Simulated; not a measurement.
# RbVF3: a scan of the volume, part 3 of 4

Aim, for RbVF3: follow energy and moments against volume.

DFT PBEsol, scalar-relativistic, plane waves, PAW.

**8. V/V0 = 1.1, start: ferromagnetic**

input.yaml reads:

```yaml
crystal:
  lattice:
    - [4.3169954428, 0.0, 0.0]
    - [0.0, 4.3169954428, 0.0]
    - [0.0, 0.0, 4.3169954428]
  atoms:
    - { symbol: Rb, position: [0.0, 0.0, 0.0] }
    - { symbol: V, position: [0.5, 0.5, 0.5], spin: 2.0 }
    - { symbol: F, position: [0.5, 0.5, 0.0] }
    - { symbol: F, position: [0.0, 0.5, 0.5] }
    - { symbol: F, position: [0.5, 0.0, 0.5] }
basis:
  ecutwfc: 420
kpoints:
  mp_grid: { grid: [8, 8, 8] }
hamiltonian:
  xc: pbesol
scf:
  occupations: { method: gaussian, width: 0.02 }
output:
  forces: true
  stress: true
  eigenvalues: true
  populations: true
  write_density: true
  write_potential: true
  elf: true
  volumetric_format: npy
magnetization:
  spin_polarized: true
```

Command:

```console
dft run input.yaml --threads 1 --pin off --max-ram 2560MiB --backend cpu --events-out ev --progress --plain --runs-dir out
```

Log:

```text
Warning: RAYON_NUM_THREADS=1 ignored (pool sized by the plan → 1); use --threads N
[... 8 set-up lines as earlier in the session ...]
Crystal: 5 atoms, lattice volume = 80.453 Å³
Basis set: ecut = 420 eV, 1575 PW (Γ), exchange–correlation on 60×60×60 points (8 copies of the dense FFT grid, shifted against one another)
Bands: 28, of which v1, the nominal top of the filled ones, is band 22 counted from 1 (21 counted from 0)
[... 1 set-up line as earlier in the session ...]
Space group: Pm-3m (ITA 221), of the structure as read, at distance tolerance 4.3e-5 Å
Magnetic group: BNS 221.92 (UNI 1594), of the structure as read, at distance tolerance 4.3e-5 Å
k-points: 35 of 512
[... 11 set-up lines as earlier in the session ...]
Starting moments: Σ|m| = 2 μB on 1 of 5 sites
[... 2 set-up lines as earlier in the session ...]
SCF iter   1: F=—  HF=-8514.121617 eV  |F-HF|=—  |Δ(HF+E_count)|=         —  Δρ=1.46e-1 (↑1.46e-1 ↓9.20e-2)  dr2=3.61e1  dr2_m=1.80e0  M=3.000 μB ∫|m|=3.205 μB  β_m=0.30  ethr=3.10e-3  ⟨swp⟩=6.4  Hψ=8237  notcnv=0
Mixer restart at iter 1: flushing history
preconditioner: auto → Resta (q_TF=auto, 2.458 Å⁻¹)  ε∞=5.4  [insulator: Δε(μ)=0.023 eV  Ē_g=11.397 eV  σ=0.020 eV  W_gap=0.54  n_scr=18 (ndim 8)  ℏωp=23.8 eV  f_vac=0.000  D(μ)=3.12/eV (n_scr^D=26)  ε∞_Penn≈5.4]
spin=Collinear: Resta preconditioning applied to the charge; magnetization (m = ρ↑ − ρ↓) channel mixes plain (no charge-response kernel on spin).
SCF iter   2: F=—  HF=-8508.881805 eV  |F-HF|=—  |Δ(HF+E_count)|=    5.24e0  Δρ=5.46e-2 (↑5.46e-2 ↓2.16e-2)  dr2=3.65e0  dr2_m=5.61e-1  M=3.000 μB ∫|m|=3.084 μB  β_m=0.36  ethr=3.10e-3  ⟨swp⟩=3.7  Hψ=4770  notcnv=0  defer=121
SCF iter   3: F=—  HF=-8508.154597 eV  |F-HF|=—  |Δ(HF+E_count)|=   7.27e-1  Δρ=2.49e-2 (↑2.49e-2 ↓1.19e-2)  dr2=7.86e-1  dr2_m=1.16e-1  M=3.000 μB ∫|m|=3.063 μB  β_m=0.58  ethr=3.10e-3  ⟨swp⟩=3.6  Hψ=4176  notcnv=0  defer=122
SCF iter   4: F=—  HF=-8507.908781 eV  |F-HF|=—  |Δ(HF+E_count)|=   2.46e-1  Δρ=6.80e-3 (↑6.80e-3 ↓4.49e-3)  dr2=6.67e-2  dr2_m=3.27e-3  M=3.000 μB ∫|m|=3.059 μB  β_m=0.79  ethr=1.83e-3  ⟨swp⟩=3.0  Hψ=3902  notcnv=0  defer=125
SCF iter   5: F=—  HF=-8507.922911 eV  |F-HF|=—  |Δ(HF+E_count)|=   1.41e-2  Δρ=1.13e-3 (↑9.65e-4 ↓1.13e-3)  dr2=3.91e-3  dr2_m=2.84e-5  M=3.000 μB ∫|m|=3.061 μB  β_m=0.89  ethr=1.55e-4  ⟨swp⟩=3.6  Hψ=4293  notcnv=0  defer=122
SCF iter   6: F=—  HF=-8507.923945 eV  |F-HF|=—  |Δ(HF+E_count)|=   1.03e-3  Δρ=4.03e-4 (↑4.03e-4 ↓3.06e-4)  dr2=3.00e-4  dr2_m=6.64e-6  M=3.000 μB ∫|m|=3.062 μB  β_m=0.94  ethr=9.08e-6  ⟨swp⟩=2.2  Hψ=3254  notcnv=0  defer=122
SCF iter   7: F=—  HF=-8507.924143 eV  |F-HF|=—  |Δ(HF+E_count)|=   1.98e-4  Δρ=1.84e-4 (↑1.84e-4 ↓9.23e-5)  dr2=4.30e-5  dr2_m=2.02e-6  M=3.000 μB ∫|m|=3.062 μB  β_m=0.88  ethr=6.99e-7  ⟨swp⟩=2.0  Hψ=3112  notcnv=0  defer=122
SCF iter   8: F=—  HF=-8507.923278 eV  |F-HF|=—  |Δ(HF+E_count)|=   8.65e-4  Δρ=6.21e-5 (↑6.21e-5 ↓3.37e-5)  dr2=2.47e-6  dr2_m=6.91e-7  M=3.000 μB ∫|m|=3.062 μB  β_m=0.88  ethr=1.00e-7  ⟨swp⟩=2.0  Hψ=3716  notcnv=0  defer=122
SCF iter   9: F=—  HF=-8507.923278 eV  |F-HF|=—  |Δ(HF+E_count)|=   1.69e-7  Δρ=1.41e-5 (↑1.41e-5 ↓8.51e-6)  dr2=2.80e-7  dr2_m=2.25e-8  M=3.000 μB ∫|m|=3.062 μB  β_m=0.94  ethr=5.74e-9  ⟨swp⟩=2.0  Hψ=3327  notcnv=0  defer=122
SCF iter  10: F=—  HF=-8507.923278 eV  |F-HF|=—  |Δ(HF+E_count)|=   1.17e-7  Δρ=1.61e-6 (↑1.61e-6 ↓1.17e-6)  dr2=5.94e-9  dr2_m=1.55e-10  M=3.000 μB ∫|m|=3.062 μB  β_m=0.97  ethr=6.52e-10  ⟨swp⟩=2.0  Hψ=2879  notcnv=0  defer=122
SCF iter  11: F=-8507.923278 eV  HF=-8507.923278 eV  |F-HF|=1.35e-10  |Δ(HF+E_count)|=  1.00e-10  Δρ=1.87e-7 (↑1.87e-7 ↓1.65e-7)  dr2=8.78e-11  dr2_m=2.72e-12  M=3.000 μB ∫|m|=3.062 μB  ethr=1.38e-11  ⟨swp⟩=12.6  Hψ=13087  notcnv=0
SCF 1 converged in 11 iterations: F = -8507.923278 eV  dr2 = 8.78e-11
the search or the solves at the SCF's close seem to have found levels that the self-consistency loop had missed (the run counts 2). By its estimate they hold under 1e-12 electrons; where the run keeps them, the occupations were computed again with them
SCF converged after 11 iterations
Magnetization: 3.0000 μB (23.0000 up, 20.0000 down)
Absolute magnetization: 3.0656 μB (∫|ρ↑−ρ↓|, with the PAW one-centre terms)
Spin contamination: 0.0051 ħ² per cell (⟨S²⟩ above its minimum at these occupations)
Per-site moments (μB) at R_I (Å): [(0.003726866936608954, 1.2591879101815622), (2.287672786190299, 0.8903803100774998), (0.020658875738408015, 0.8903803100774998), (0.02065887573840875, 0.8903803100774998), (0.020658875738407828, 0.8903803100774998)]
Free energy (F): -8507.923278 eV
Harris-Foulkes:  -8507.923278 eV  (|F-HF|=1.35e-10)
Internal energy: -8507.923278 eV  (E = F + TS)
E sigma→0 (E₀):  -8507.923278 eV
Fermi energy:    8.119341 eV
--- Per-component energies (eV) ---
  E_band       = -406.878540
  E_kinetic    = 1141.626672
  E_local      = -3822.523683  (includes V_loc(G=0)·N_el)
  E_nonlocal   = 359.506782
  E_hartree    = 1477.147953
  E_xc         = -491.567510
  E_vxc        = -601.209888  (∫ρ·V_xc dr)
  E_paw        = -4240.730880  (= ΣΔE_a)
  E_vpaw       = -438.581082  (= ΣTr[D̂ρ^β])
  E_aug_tail   = 0.006345  (compensation charges beyond the density's cutoff)
  E_ewald      = -2931.789634
  E_core_change = 0.400678  (= ΣΔE_core)
  E_smearing   = -0.000000  (= −TS)
  E_closure    = 0.000000  (closes the sum)
  Σ components = -8507.923278   (vs F -8507.923278, Δ=0.00e0)
--- Forces (eV/Å), atoms counted from 1 ---
  atom   1  Rb    -0.00000000    -0.00000000    -0.00000000
  atom   2  V      0.00000000    -0.00000000     0.00000000
  atom   3  F      0.00000000    -0.00000000     0.00000000
  atom   4  F      0.00000000    -0.00000000     0.00000000
  atom   5  F      0.00000000    -0.00000000     0.00000000
  max |Σ_I F_I| component: 8.48e-29 eV/Å
--- Stress (GPa, compression-positive) ---
       -6.876239       0.000000       0.000000
        0.000000      -6.876239       0.000000
        0.000000       0.000000      -6.876239
  P = ⅓ Tr σ = -6.8762 GPa (-68.762 kbar)
--- Band table (eV; the first three rows and the last of 70) ---
  k-point 0 ↑: bands = ["-57.1686", "-31.1789", "-31.1789", "-31.1789", "-19.7852", "-16.9740", "-16.7054", "-16.7054", "-3.8937", "-3.8937", "-3.8937", "0.7920", "0.7920", "0.7920", "1.9718", "1.9718", "1.9718", "2.1874", "2.1874", "2.1874", "6.9117", "6.9117", "6.9117", "8.3973", "8.3973", "8.7603", "12.0907", "12.0907"]
  k-point 1 ↑: bands = ["-57.1685", "-31.1811", "-31.1788", "-31.1788", "-19.7800", "-16.9647", "-16.7049", "-16.7041", "-3.8988", "-3.8834", "-3.8834", "0.7042", "0.7955", "0.7955", "1.9322", "1.9322", "1.9469", "2.0448", "2.1560", "2.1560", "6.9184", "6.9943", "6.9943", "8.4026", "8.5381", "9.0345", "12.2013", "12.2551"]
  k-point 2 ↑: bands = ["-57.1685", "-31.1863", "-31.1787", "-31.1787", "-19.7673", "-16.9463", "-16.7035", "-16.6969", "-3.9107", "-3.8580", "-3.8580", "0.4888", "0.8043", "0.8043", "1.7485", "1.8340", "1.8340", "1.8891", "2.0883", "2.0883", "6.9348", "7.1913", "7.1913", "8.4144", "8.7953", "9.8026", "12.4817", "12.6051"]
  k-point 34 ↓: bands = ["-54.5482", "-28.6101", "-28.6101", "-28.6101", "-19.7128", "-16.6344", "-16.6344", "-16.6344", "-4.1327", "-4.1327", "-4.1327", "-0.2943", "0.7011", "0.7011", "1.3764", "1.3764", "1.3764", "2.4885", "2.4885", "2.4885", "10.7245", "10.7245", "10.7245", "11.5898", "11.5898", "12.3578", "12.3578", "12.3578"]
--- Löwdin populations: 5 sites ---
  site symbol       q [e]    m [muB]
     0     Rb      8.1563     0.0041
     1      V     11.8400     2.9313
     2      F      7.6174     0.0155
     3      F      7.6174     0.0155
     4      F      7.6174     0.0155
  spilling = 0.003525 (of n_electrons = 43.000000)
```

Run time: 16 s. Hardware: 1 thread of Arm Neoverse V1, shared host; peak memory 0.43 GiB.

Site by site:

```
atom  moment in the atom's sphere (μB)  Löwdin electrons
 Rb1                              0.00              8.16
  V2                              2.29             11.84
  F3                              0.02              7.62
  F4                              0.02              7.62
  F5                              0.02              7.62
```

The Löwdin counts miss 0.15 of the 43 electrons, which the atomic orbitals do not span, so they are no charges.

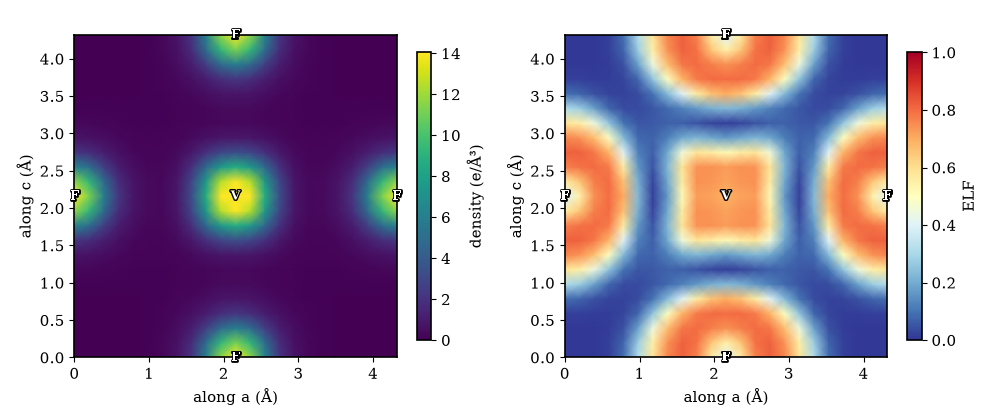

Density (left) and ELF (right) in a lattice plane of the grid's cell (edges 4.32 and 4.32 Å, at 0.500 of the third edge), which holds V and F. Only atoms in the plane are labelled; the density scale stops at 14.04 e/Å³. Both are smooth fields of the valence electrons: close to the nuclei they are not physical.

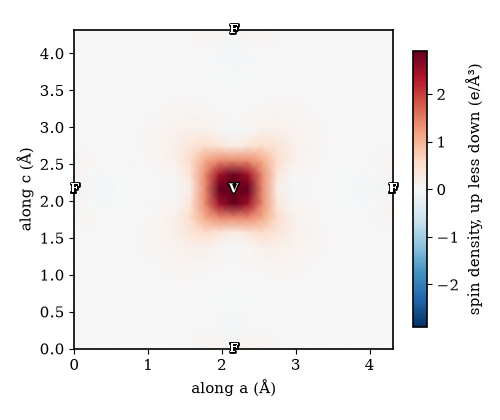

Spin density in a lattice plane of the grid's cell (edges 4.32 and 4.32 Å, at 0.500 of the third edge), which holds V and F.

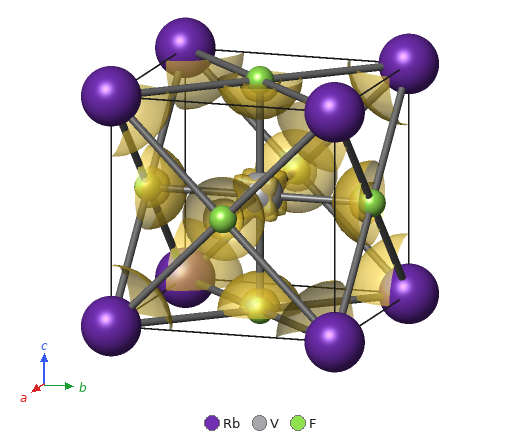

Surface of ELF = 0.76, drawn in one cell.

Outside the cores ELF peaks at 0.82 in the shell around F, 0.6 Å from F.

Read-out: -1701.5847 eV/atom at zero smearing, pressure -6.88 GPa and a gap of 0.56 eV on the mesh. Site moments in spheres: V +2.29 μB; cell moment 3.00 μB.

**9. V/V0 = 1.18, start: ferromagnetic**

input.yaml, as its differences from that of step 8:

```diff
@@ -2,5 +2,5 @@
   lattice:
-    - [4.3169954428, 0.0, 0.0]
-    - [0.0, 4.3169954428, 0.0]
-    - [0.0, 0.0, 4.3169954428]
+    - [4.4192105896, 0.0, 0.0]
+    - [0.0, 4.4192105896, 0.0]
+    - [0.0, 0.0, 4.4192105896]
   atoms:
@@ -24,6 +24,2 @@
   populations: true
-  write_density: true
-  write_potential: true
-  elf: true
-  volumetric_format: npy
 magnetization:
```

Command:

```console
dft run input.yaml --threads 1 --pin off --max-ram 2560MiB --backend cpu --events-out ev --progress --plain --runs-dir out
```

Log:

```text
Warning: RAYON_NUM_THREADS=1 ignored (pool sized by the plan → 1); use --threads N
[... 8 set-up lines as earlier in the session ...]
Crystal: 5 atoms, lattice volume = 86.305 Å³
Basis set: ecut = 420 eV, 1743 PW (Γ), exchange–correlation on 60×60×60 points (8 copies of the dense FFT grid, shifted against one another)
Bands: 28, of which v1, the nominal top of the filled ones, is band 22 counted from 1 (21 counted from 0)
[... 1 set-up line as earlier in the session ...]
Space group: Pm-3m (ITA 221), of the structure as read, at distance tolerance 4.4e-5 Å
Magnetic group: BNS 221.92 (UNI 1594), of the structure as read, at distance tolerance 4.4e-5 Å
k-points: 35 of 512
[... 11 set-up lines as earlier in the session ...]
Starting moments: Σ|m| = 2 μB on 1 of 5 sites
[... 2 set-up lines as earlier in the session ...]
SCF iter   1: F=—  HF=-8514.229827 eV  |F-HF|=—  |Δ(HF+E_count)|=         —  Δρ=1.47e-1 (↑1.47e-1 ↓9.17e-2)  dr2=3.99e1  dr2_m=1.92e0  M=3.000 μB ∫|m|=3.272 μB  β_m=0.30  ethr=3.10e-3  ⟨swp⟩=6.3  Hψ=8277  notcnv=0
Mixer restart at iter 1: flushing history
preconditioner: auto → Kerker (q_TF=auto, 2.429 Å⁻¹)  [metal: Δε(μ)=0.006 eV  Ē_g=11.006 eV  σ=0.020 eV  W_gap=0.17  n_scr=18 (ndim 8)  ℏωp=23.0 eV  f_vac=0.003  D(μ)=5.96/eV (n_scr^D=80)]
spin=Collinear: Kerker preconditioning applied to the charge; magnetization (m = ρ↑ − ρ↓) channel mixes plain (no charge-response kernel on spin).
SCF iter   2: F=—  HF=-8509.058921 eV  |F-HF|=—  |Δ(HF+E_count)|=    5.17e0  Δρ=5.88e-2 (↑5.88e-2 ↓2.52e-2)  dr2=5.43e0  dr2_m=6.03e-1  M=3.000 μB ∫|m|=3.117 μB  β_m=0.37  ethr=3.10e-3  ⟨swp⟩=3.2  Hψ=4704  notcnv=0  defer=119
preconditioner: auto → Resta (q_TF=auto, 2.429 Å⁻¹)  ε∞=4.6  [insulator: Δε(μ)=0.033 eV  Ē_g=12.122 eV  σ=0.020 eV  W_gap=0.75  n_scr=18 (ndim 8)  ℏωp=23.0 eV  f_vac=0.007  D(μ)=0.69/eV (n_scr^D=0)  ε∞_Penn≈4.6]
spin=Collinear: Resta preconditioning applied to the charge; magnetization (m = ρ↑ − ρ↓) channel mixes plain (no charge-response kernel on spin).
SCF iter   3: F=—  HF=-8507.934554 eV  |F-HF|=—  |Δ(HF+E_count)|=    1.12e0  Δρ=2.41e-2 (↑2.41e-2 ↓1.18e-2)  dr2=1.01e0  dr2_m=1.00e-1  M=3.000 μB ∫|m|=3.080 μB  β_m=0.60  ethr=3.10e-3  ⟨swp⟩=3.6  Hψ=4492  notcnv=0  defer=122
SCF iter   4: F=—  HF=-8507.604798 eV  |F-HF|=—  |Δ(HF+E_count)|=   3.30e-1  Δρ=8.52e-3 (↑8.52e-3 ↓5.21e-3)  dr2=1.02e-1  dr2_m=6.30e-3  M=3.000 μB ∫|m|=3.066 μB  β_m=0.79  ethr=2.34e-3  ⟨swp⟩=3.0  Hψ=3922  notcnv=0  defer=124
SCF iter   5: F=—  HF=-8507.624763 eV  |F-HF|=—  |Δ(HF+E_count)|=   2.00e-2  Δρ=1.73e-3 (↑1.56e-3 ↓1.73e-3)  dr2=8.72e-3  dr2_m=9.87e-5  M=3.000 μB ∫|m|=3.069 μB  β_m=0.88  ethr=2.36e-4  ⟨swp⟩=3.7  Hψ=4290  notcnv=0  defer=123
SCF iter   6: F=—  HF=-8507.625255 eV  |F-HF|=—  |Δ(HF+E_count)|=   4.91e-4  Δρ=5.17e-4 (↑5.17e-4 ↓4.76e-4)  dr2=5.93e-4  dr2_m=7.52e-6  M=3.000 μB ∫|m|=3.070 μB  β_m=0.88  ethr=2.03e-5  ⟨swp⟩=2.7  Hψ=3380  notcnv=0  defer=123
SCF iter   7: F=—  HF=-8507.625435 eV  |F-HF|=—  |Δ(HF+E_count)|=   1.80e-4  Δρ=3.63e-4 (↑3.63e-4 ↓1.58e-4)  dr2=1.38e-4  dr2_m=1.25e-5  M=3.000 μB ∫|m|=3.070 μB  β_m=0.85  ethr=1.38e-6  ⟨swp⟩=2.0  Hψ=3797  notcnv=0  defer=123
SCF iter   8: F=—  HF=-8507.625443 eV  |F-HF|=—  |Δ(HF+E_count)|=   8.02e-6  Δρ=3.89e-5 (↑3.45e-5 ↓3.89e-5)  dr2=2.29e-6  dr2_m=3.15e-7  M=3.000 μB ∫|m|=3.070 μB  β_m=0.92  ethr=3.21e-7  ⟨swp⟩=2.0  Hψ=3717  notcnv=0  defer=123
SCF iter   9: F=—  HF=-8507.624392 eV  |F-HF|=—  |Δ(HF+E_count)|=   1.05e-3  Δρ=1.69e-5 (↑1.69e-5 ↓1.44e-5)  dr2=2.31e-7  dr2_m=2.90e-8  M=3.000 μB ∫|m|=3.070 μB  β_m=0.96  ethr=5.33e-9  ⟨swp⟩=2.0  Hψ=3496  notcnv=0  defer=123
SCF iter  10: F=—  HF=-8507.624392 eV  |F-HF|=—  |Δ(HF+E_count)|=   4.36e-7  Δρ=6.12e-6 (↑6.12e-6 ↓3.98e-6)  dr2=6.36e-8  dr2_m=1.54e-9  M=3.000 μB ∫|m|=3.070 μB  β_m=0.94  ethr=5.37e-10  ⟨swp⟩=2.0  Hψ=3405  notcnv=0  defer=123
SCF iter  11: F=-8507.624392 eV  HF=-8507.624392 eV  |F-HF|=3.24e-10  |Δ(HF+E_count)|=   1.43e-8  Δρ=1.05e-6 (↑1.05e-6 ↓1.04e-6)  dr2=1.25e-9  dr2_m=2.72e-11  M=3.000 μB ∫|m|=3.070 μB  ethr=1.48e-10  ⟨swp⟩=9.3  Hψ=8824  notcnv=0
SCF 1 converged in 11 iterations: F = -8507.624392 eV  dr2 = 1.25e-9
SCF converged after 11 iterations
Magnetization: 3.0000 μB (23.0000 up, 20.0000 down)
Absolute magnetization: 3.0744 μB (∫|ρ↑−ρ↓|, with the PAW one-centre terms)
Spin contamination: 0.0056 ħ² per cell (⟨S²⟩ above its minimum at these occupations)
Per-site moments (μB) at R_I (Å): [(0.00311183924285342, 1.2890021823514939), (2.3367598637241476, 0.9114621841049999), (0.01580572041311646, 0.9114621841049999), (0.015805720413116685, 0.9114621841049999), (0.015805720413116457, 0.9114621841049999)]
Free energy (F): -8507.624392 eV
Harris-Foulkes:  -8507.624392 eV  (|F-HF|=3.24e-10)
Internal energy: -8507.624392 eV  (E = F + TS)
E sigma→0 (E₀):  -8507.624392 eV
Fermi energy:    7.107008 eV
--- Per-component energies (eV) ---
  E_band       = -435.768150
  E_kinetic    = 1138.696475
  E_local      = -3926.342542  (includes V_loc(G=0)·N_el)
  E_nonlocal   = 359.203076
  E_hartree    = 1515.246210
  E_xc         = -490.571117
  E_vxc        = -599.822726  (∫ρ·V_xc dr)
  E_paw        = -4240.285568  (= ΣΔE_a)
  E_vpaw       = -437.999713  (= ΣTr[D̂ρ^β])
  E_aug_tail   = 0.006527  (compensation charges beyond the density's cutoff)
  E_ewald      = -2863.978132
  E_core_change = 0.400678  (= ΣΔE_core)
  E_smearing   = -0.000000  (= −TS)
  E_closure    = 0.000000  (closes the sum)
  Σ components = -8507.624392   (vs F -8507.624392, Δ=0.00e0)
--- Forces (eV/Å), atoms counted from 1 ---
  atom   1  Rb    -0.00000000     0.00000000     0.00000000
  atom   2  V      0.00000000    -0.00000000    -0.00000000
  atom   3  F      0.00000000     0.00000000     0.00000000
  atom   4  F      0.00000000    -0.00000000     0.00000000
  atom   5  F     -0.00000000    -0.00000000     0.00000000
  max |Σ_I F_I| component: 5.61e-29 eV/Å
--- Stress (GPa, compression-positive) ---
       -9.291198      -0.000000       0.000000
       -0.000000      -9.291198       0.000000
        0.000000       0.000000      -9.291198
  P = ⅓ Tr σ = -9.2912 GPa (-92.912 kbar)
--- Band table (eV; the first three rows and the last of 70) ---
  k-point 0 ↑: bands = ["-58.1380", "-32.1320", "-32.1320", "-32.1320", "-20.5579", "-17.4502", "-17.2078", "-17.2078", "-4.6503", "-4.6503", "-4.6503", "0.2709", "0.2709", "0.2709", "1.4391", "1.4391", "1.4391", "1.6030", "1.6030", "1.6030", "6.0327", "6.0327", "6.0327", "7.3824", "7.3824", "7.7475", "11.3785", "11.3785"]
  k-point 1 ↑: bands = ["-58.1379", "-32.1334", "-32.1320", "-32.1320", "-20.5547", "-17.4412", "-17.2080", "-17.2074", "-4.6567", "-4.6427", "-4.6427", "0.1945", "0.2771", "0.2771", "1.4040", "1.4040", "1.4189", "1.4758", "1.5759", "1.5759", "6.0380", "6.1032", "6.1032", "7.3868", "7.5078", "8.0061", "11.4795", "11.5157"]
  k-point 2 ↑: bands = ["-58.1379", "-32.1369", "-32.1319", "-32.1319", "-20.5469", "-17.4212", "-17.2065", "-17.2063", "-4.6720", "-4.6243", "-4.6243", "0.0044", "0.2928", "0.2928", "1.2146", "1.3120", "1.3120", "1.3698", "1.5207", "1.5207", "6.0509", "6.2710", "6.2710", "7.3966", "7.7325", "8.7398", "11.7356", "11.7468"]
  k-point 34 ↓: bands = ["-55.5018", "-29.5378", "-29.5378", "-29.5378", "-20.5108", "-17.1669", "-17.1669", "-17.1669", "-4.8345", "-4.8345", "-4.8345", "-0.7372", "0.2390", "0.2390", "0.8412", "0.8412", "0.8412", "1.8982", "1.8982", "1.8982", "9.7343", "9.7343", "9.7343", "10.4171", "10.4171", "11.4905", "11.4905", "11.4905"]
--- Löwdin populations: 5 sites ---
  site symbol       q [e]    m [muB]
     0     Rb      8.1577     0.0036
     1      V     11.8063     2.9472
     2      F      7.6280     0.0110
     3      F      7.6280     0.0110
     4      F      7.6280     0.0110
  spilling = 0.003537 (of n_electrons = 43.000000)
```

Run time: 15 s. Hardware: 1 thread of Arm Neoverse V1, shared host; peak memory 0.42 GiB.

Result: -1701.5249 eV/atom at zero smearing, pressure -9.29 GPa and a gap of 0.55 eV on the mesh. Site moments in spheres: V +2.34 μB; cell moment 3.00 μB.

**10. The sweep of the volume side by side**

The cell is scaled evenly at fixed fractional positions; V0 is the volume of the base cell. Start: ferromagnetic. The moments by site are integrated in spheres around the atoms, sized by the neighbour distance.

```
V/V0  energy above the lowest (meV/atom)  pressure (GPa)  cell moment (μB)  site moments (μB)
0.80                                 168            25.2              3.00            V +2.05
0.86                                63.3            13.6              3.00            V +2.11
0.92                                12.5             5.5              3.00            V +2.16
0.96                                0.00             1.5              3.00            V +2.19
1.00                                0.49            -1.6              3.00            V +2.22
1.04                                11.2            -4.1              3.00            V +2.25
1.10                                41.7            -6.9              3.00            V +2.29
1.18                                 101            -9.3              3.00            V +2.34
```

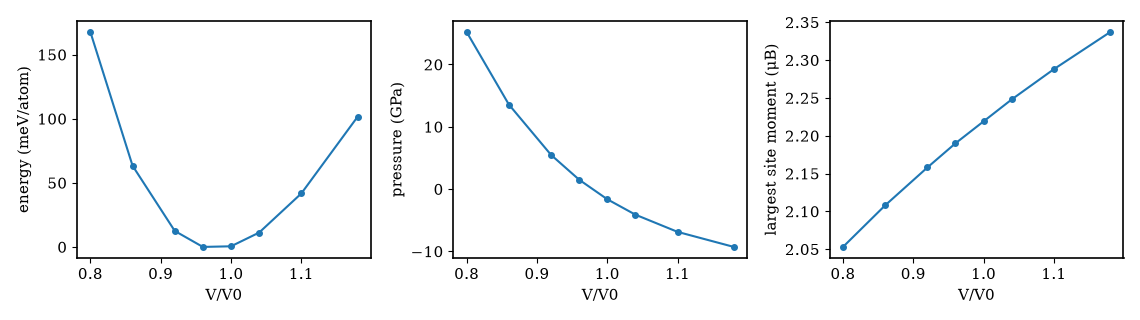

Energy above the lowest point and pressure, with the largest site moment against volume.

(Part 3 of 4 ends here.)
